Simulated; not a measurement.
# Where the states of Ta₂CS₂ lie

Ta₂CS₂ in the trigonal space group R3̄m, with a = 3.288 Å and c = 26.594 Å. An LDA calculation by the program (a plane-wave cutoff of 420 eV and 14 × 14 × 14 k-points); the density of states was taken on 20 × 20 × 20 k-points. Zero is the Fermi level.

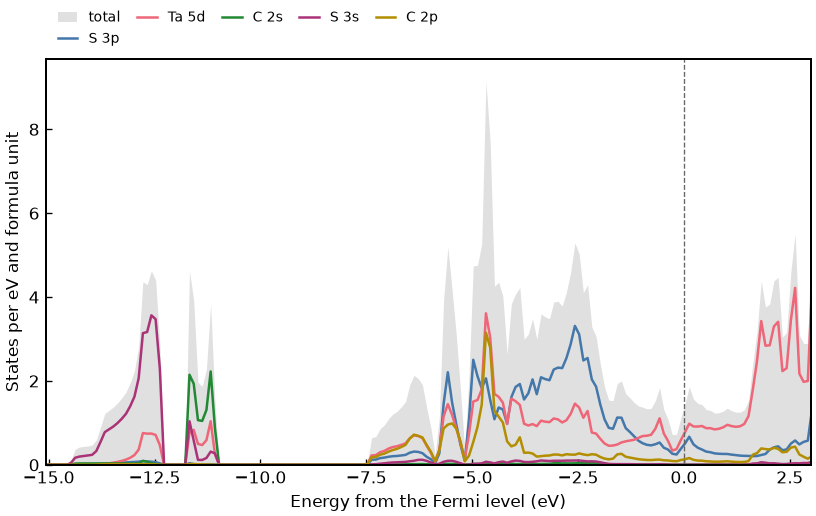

At the Fermi level lie 1.4 states per eV and formula unit, a mix of Ta 5d (54 %) and S 3p (34 %). From the Fermi level filled states run without a break down to −7.5 eV; the lowest 1 eV of this range is a mix of Ta 5d (34 %), C 2p (30 %) and S 3p (17 %).

The run has no spin–orbit coupling, which matters for Ta. Whether Ta₂CS₂ takes this structure at room conditions isn't tested here.

The run (SCF, fields at the nuclei and DOS, LDA, Ta2CS2, 5 atoms, k-mesh 14×14×14, cutoff 420 eV, dense mesh 20×20×20) took 31 s on 4 threads of Arm Neoverse V2, shared host.
